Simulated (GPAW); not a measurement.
# Energy-loss spectra of NaH at finite momentum

What would EELS show for NaH at finite q?

Main program and level: GPAW 26.7.0; DFT, PBE, plane-wave PAW (GPAW data sets), scalar-relativistic, RPA, finite momentum transfer.

### Step 1. Starting point

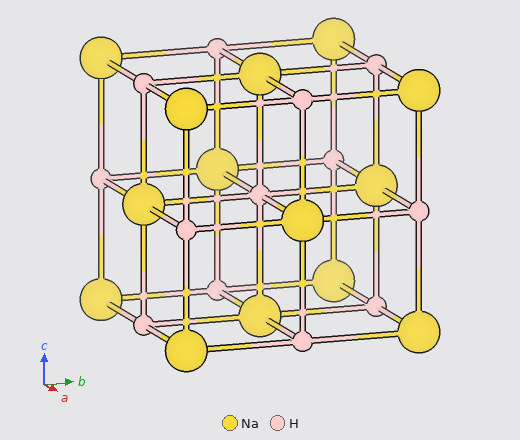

The starting structure, seen slightly off an axis (sodium yellow, hydrogen pink). This picture shows the conventional cell, with its axes. Some periodic images of atoms are drawn too.

Structure file:

```
Na H
1.0
     0.00000    2.44000    2.44000
     2.44000    0.00000    2.44000
     2.44000    2.44000    0.00000
Na H
1 1
Cartesian
  0.0000 0.0000 0.0000
  2.4400 2.4400 2.4400
```

### Step 2. Ground state

First the ground state: is it a metal or has it a gap?

This step: DFT, PBE, plane-wave PAW (GPAW data sets), scalar-relativistic, ground state (GPAW 26.7.0).

File gs.py:

```python
from ase import Atoms
from ase.dft.bandgap import bandgap
from gpaw import GPAW, PW, FermiDirac

atoms = Atoms(['Na', 'H'],
              cell=[[0.000000000000, 2.440000000000, 2.440000000000],
                    [2.440000000000, 0.000000000000, 2.440000000000],
                    [2.440000000000, 2.440000000000, 0.000000000000]],
              scaled_positions=[[0.000000000000, 0.000000000000, 0.000000000000],
                                [0.500000000000, 0.500000000000, 0.500000000000]],
              pbc=[True, True, True])
atoms.calc = GPAW(mode=PW(500), xc='PBE', kpts={'size': (8, 8, 8), 'gamma': True},
                  occupations=FermiDirac(0.05), maxiter=150, txt='gs.txt')
print('energy (eV)', atoms.get_potential_energy())
print('Fermi level (eV)', atoms.calc.get_fermi_level())
print('valence electrons', atoms.calc.get_number_of_electrons())
print('gap (eV)', bandgap(atoms.calc, output=None)[0])
print('direct gap (eV)', bandgap(atoms.calc, direct=True, output=None)[0])
atoms.calc.write('gs.gpw')
```

Run with:

```
OMP_NUM_THREADS=1 python gs.py
```

Numbers of over 12 decimals in the logs are rounded to 6 here.

Output:

```text
__  _  _
 | _ |_)|_||  |
 |__||  | ||/\| - 26.7.0

Versions:
  Python: 3.12.14
  ASE:    3.29.0
  Numpy:  2.5.5
  Scipy:  1.18.1
  Libxc:  7.0.0

Input parameters:
  mode=PW(ecut=500.0),
  kpts=MonkhorstPack(size=(8, 8, 8), gamma=True),
  maxiter=150,
  occupations=Occupations(name='fermi-dirac', width=0.05, fixmagmom=False),
  xc=XC(name='PBE')

Diagonalizing LCAO Hamiltonian
Converting LCAO to pw mode

[...]
|          6 |        14.975 |     0.000 |
|          7 |        14.975 |     0.000 |

Gap: 3.718 eV
Transition (v -> c):
  (s=0, k=16, n=3, [0.50, 0.25, -0.25]) -> (s=0, k=28, n=4, [0.50, 0.50, 0.50])
Direct/indirect transitions are different
Direct gap: 4.557 eV
Transition at: (s=0, k=28, n=3, [0.50, 0.50, 0.50])

--- standard output ---
energy (eV) -5.091423
Fermi level (eV) -0.014327
valence electrons 8.0
gap (eV) 3.717909
direct gap (eV) 4.556828
[key lines of the parts left out:]
Converged in 8 steps
Free energy:      -5.091423
dipole moment: (-4.555795, -4.555795, -4.555795)  # |e|*Ang
```

Wall time 4.8 s (1 thread of Arm Neoverse V1, shared host); peak memory 0.12 GiB.

Read-outs, printed or worked out from the files:

| Item | Value |
| --- | --- |
| energy | -5.091 eV |
| Fermi energy | -0.01433 eV |
| gap on the k-mesh | 3.718 eV |
| direct gap on the mesh | 4.557 eV |
| electrons | 8 |

There is a gap, 3.72 eV on this mesh (points off the mesh can give less).

### Step 3. Bands for the response

At the fixed density, many empty bands are solved on the mesh of the response, since the spectrum sums over them.

This step: DFT, PBE, plane-wave PAW (GPAW data sets), scalar-relativistic, bands at fixed density (GPAW 26.7.0).

File nscf.py:

```python
from ase.dft.bandgap import bandgap
from gpaw import GPAW, FermiDirac

calc = GPAW('gs.gpw').fixed_density(kpts={'size': (12, 12, 12), 'gamma': True}, nbands=27, convergence={'bands': 21},
                                    occupations=FermiDirac(0.001), txt='nscf.txt')
print('gap (eV)', bandgap(calc, output=None)[0])
print('direct gap (eV)', bandgap(calc, direct=True, output=None)[0])
print('top band over the Fermi level (eV)', min(calc.get_eigenvalues(kpt=k)[20] for k in range(len(calc.get_ibz_k_points()))) - calc.get_fermi_level())
calc.write('full.gpw', mode='all')
```

Run with:

```
OMP_NUM_THREADS=1 python nscf.py
```

Output:

```text
Diagonalizing LCAO Hamiltonian
Converting LCAO to pw mode
convergence criteria:
- Maximum integral of absolute [eigenst]ate change: 4e-08 eV^2 / valence electron
maximum number of iterations: 150

SCF iterations
|iter     |      energy | eigst |  dens |
|iter:   1||             | +3.48 |       |
|iter:   2||             | +1.61 |       |
|iter:   3||             | -1.10 |       |
|iter:   4||             | -2.93 |       |
|iter:   5||             | -4.85 |       |
|iter:   6||             | -6.48 |       |
|iter:   7||             | -7.28 |       |
|iter:   8||             | -7.88c|       |
SCF steps: 8
  __  _  _
 | _ |_)|_||  |
 |__||  | ||/\| - 26.7.0

Versions:
  Python: 3.12.14
  ASE:    3.29.0
  Numpy:  2.5.5
  Scipy:  1.18.1
  Libxc:  7.0.0

Input parameters:
  mode=PW(ecut=500.0),
  convergence={'bands': 21},
  gpts=array([18, 18, 18]),
  kpts=MonkhorstPack(size=(12, 12, 12), gamma=True),
  maxiter=150,
  nbands=27,
  occupations=Occupations(name='fermi-dirac', width=0.001, fixmagmom=False),
  parallel={},
  xc=XC(name='PBE')

--- standard output ---
gap (eV) 3.717909
direct gap (eV) 4.556828
top band over the Fermi level (eV) 33.800675
```

Elapsed: 23 s, on 1 thread; peak memory 0.16 GiB.

### Step 4. Loss at finite momentum

The inverse dielectric function at finite momentum is what electrons and inelastic X-rays measure.

This step: DFT, PBE, plane-wave PAW (GPAW data sets), scalar-relativistic, RPA, finite momentum transfer (GPAW 26.7.0).

File eels.py:

```python
import numpy as np
from gpaw.response.df import DielectricFunction

df = DielectricFunction('full.gpw', frequencies={'type': 'nonlinear', 'domega0': 0.03, 'omega2': 8},
                        ecut=60,
                        eta=0.2,
                        nbands=21,
                        txt='df.txt')
for i, q_c in enumerate([[0.0833333333, 0.0000000000, 0.0000000000], [0.2500000000, 0.0000000000, 0.0000000000], [0.5000000000, 0.0000000000, 0.0000000000]]):
    df.get_eels_spectrum(xc='RPA', q_c=np.array(q_c), filename=f'eels_{i}.csv')
```

Run with:

```
OMP_NUM_THREADS=1 python eels.py
```

Output:

```text
Using integrator: PointIntegrator
NonLinearFrequencyDescriptor(from 0.000 to 65.973 eV, 499 points)
Nonperiodic BCs:  [False False False]
Using integrator: PointIntegrator
NonLinearFrequencyDescriptor(from 0.000 to 65.973 eV, 499 points)
Nonperiodic BCs:  [False False False]

Calculating chi0 body with:
    Ground state adapter containing:
    Number of spins: 1
    Number of kpoints: 1728
    Number of irreducible kpoints: 72
    Number of completely occupied states: 4
    Number of partially occupied states: 4

    Linear response parametrization:
    q_c: [0.0833333333, 0.0, 0.0]
    Number of frequency points: 499
    Planewave cutoff: 60.0
    Number of bands: 21
    Number of planewaves: 27
    Broadening (eta): 0.2

Integrating chi0 body.

Symmetries of q_c:
    Direct symmetries (Uq -> q): 6
    Indirect symmetries (TUq -> q): 0
In total 6 allowed symmetries.

364 groups of equivalent kpoints. 78.935185% reduction.

Integral kind: spectral function
```

The job ended after 15 s (1 thread; peak memory 0.2 GiB).

This step gave:

| Quantity | Value |
| --- | --- |
| centre of weight of the strongest loss peak in the window | 10.70 eV |

The loss function −Im 1/ε(q,E) has structure finer than the step of the table below, so its rows give means over 2 eV, whole bins alone (the curve runs from 0 to 29.9 eV). Peaks (eV: height): q = 0.19 Å⁻¹ 10.9: 1.40, 11.9: 1.35; q = 0.56 Å⁻¹ 9.6: 1.08, 12.2: 1.18; q = 1.11 Å⁻¹ 15.0: 0.971, 15.8: 0.870.

The momentum lies along (-0.58, 0.58, 0.58). Table of loss function −Im 1/ε(q,E) by energy loss; means over each step:

```
energy loss (eV)  q = 0.19 Å⁻¹  q = 0.56 Å⁻¹  q = 1.11 Å⁻¹
               2       0.00566       0.00471       0.00307
               4        0.0258        0.0259        0.0212
               6         0.215         0.153         0.120
               8         0.711         0.533         0.249
              10          1.26         0.949         0.445
              12          1.12          1.08         0.532
              14         0.695         0.845         0.700
              16         0.383         0.478         0.763
              18         0.178         0.207         0.393
              20         0.114         0.157         0.330
              22         0.154         0.157         0.207
              24         0.112         0.115         0.130
              26        0.0994        0.0918        0.0950
              28         0.125         0.117         0.109
```

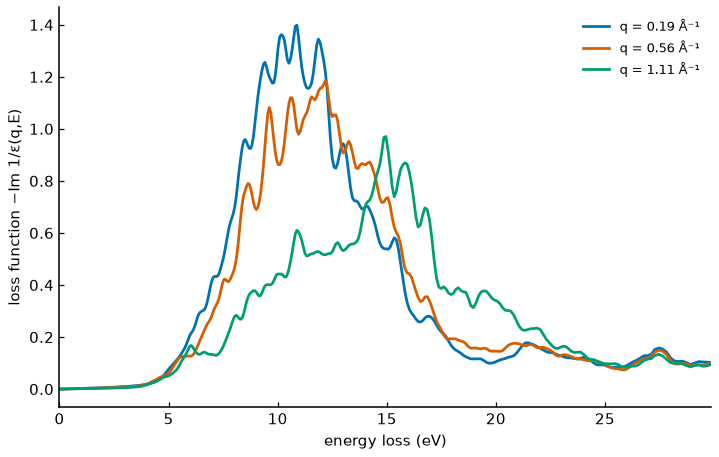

Loss function −Im 1/ε(q,E) against energy loss.

### Step 5. Summary of results

| Property | Result |
| --- | --- |
| centre of weight of the strongest loss peak in the window (loss at finite momentum, q = 0.19 per Å) | 10.7 eV |

**Reading.** At q = 0.19 Å⁻¹ the loss function has distinct maxima near 9.4 eV, 10.2 eV, 10.9 eV and 11.9 eV. Heights and fine structure depend on the k-mesh and the broadening typed. The window ends at 30 eV, and stronger loss can lie above it. Excitons are missing, and the PBE gap sets the onset of loss too low as a rule.

[Machine, clock and banner lines and Python warnings are left out of the logs.]

[Logs are printed without paths, hosts, clocks, repeated set-up lines and the standing remarks that a program may print on its own settings, such as how far it seeks lower states.]

[Hosts, paths, dates, database ids (printed as entryN), source tags and the programs' standing remarks are cut or masked in the printed files.]
